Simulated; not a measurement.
# CaS: the best doping with holes

Oldhamite (CaS) in the cubic space group Fm3̄m, with a = 5.686 Å, at 300 K. Bands from the unnamed code (PBE, 20 × 20 × 20 k-points) were interpolated to a fine mesh. Transport follows from them with one relaxation time τ for all states and with bands that stay as they are when carriers are added. The cell is the measured one.

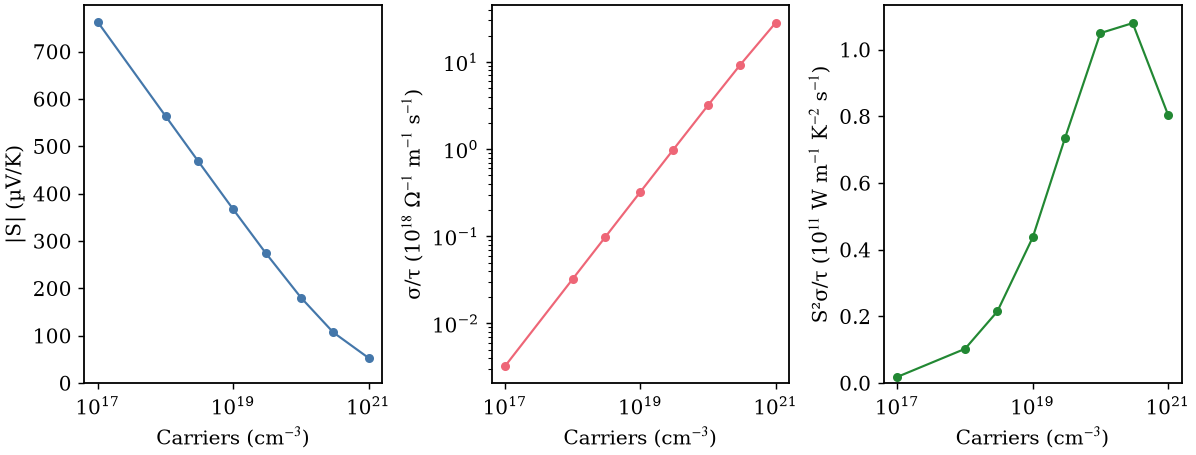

|S| falls with doping while the conductivity rises, so their combination S²σ has a best doping. Of the dopings shown, 3 × 10²⁰ cm⁻³ gives the largest S²σ/τ, 1.08 × 10¹¹ W m⁻¹ K⁻² s⁻¹, with |S| = 107 µV/K. To turn this into a power factor one needs τ, which these bands don't give: with τ = 10 fs it would be 11 µW cm⁻¹ K⁻². Dopants may not dissolve in such amounts.

Unless a measurement is named, the values are calculated.

Wall times in the study that this comes from, which may hold more runs than are used here (unnamed code, PBE, CaS, 2 atoms, cutoff 420 eV), all on 2 threads of Intel Xeon Platinum 8259CL at 2.50GHz (Skylake/Cascade Lake), shared host:

| run | k-mesh | dense mesh | wall time |
| --- | --- | --- | --- |
| SCF | 6×6×6 | – | 8.2 s |
| SCF | 8×8×8 | – | 0.81 s |
| SCF, dense-mesh levels and bands, from a saved state | 8×8×8 | 20×20×20 | 3.1 s |
| SCF and states at listed k-points, from a saved state | 8×8×8 | – | 1.7 s |
